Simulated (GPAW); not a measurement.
# The K absorption edge of Na: what the core hole does

Na, hexagonal, space group P6₃/mmc (No. 194), with a = 3.767 Å and c = 6.154 Å. The nearest neighbours of the Na atom in question are 12 Na at 3.77 Å. The Na K edge was computed with LDA in GPAW, from dipole transitions into the empty bands. The lines are broadened by a Gaussian of 0.9 eV full width that widens to 3.5 eV at 25 eV.

Both curves are for the same site and scaled to the same mean over the first 17 eV, so a change of the whole doesn't show. Each counts energy from its own Fermi level.

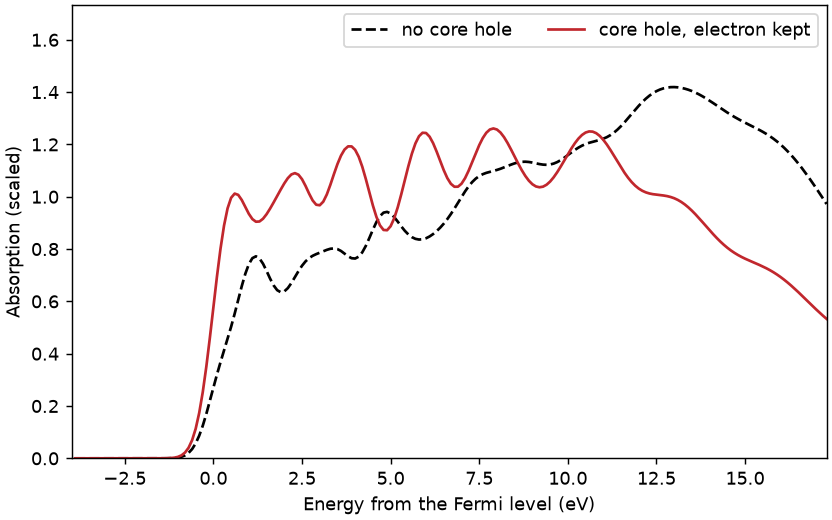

With the hole, the first 6 eV of the scaled curve hold 37 % more weight than without it. Point by point the curves differ by up to 37 % of the greatest height. One expects this: the hole pulls the empty states of its own atom down. The holes repeat every 6.5 Å, close enough that they may still act on each other. At the upper end the intensity may be too low, as the partial waves used there are incomplete. Na normally takes another structure (Im3̄m).

The underlying crystal structure is not the ambient form of Na, or its cell was measured under non-ambient conditions.

What the underlying runs cost (GPAW, LDA, Na, cutoff 500 eV), all on 4 MPI ranks of Arm Neoverse V2, shared host:

| run | atoms | k-mesh | spectrum's k-mesh | empty bands | core hole | wall time |
| --- | --- | --- | --- | --- | --- | --- |
| SCF | 2 | 8×8×4 | – | – | – | 5.1 s |
| core-level spectrum | 2 | 10×10×6 | 8×8×5 | 48 | – | 31 s |
| core-level spectrum | 6 | 4×4×4 | 5×5×5 | 138 | XCH | 5.7 min |
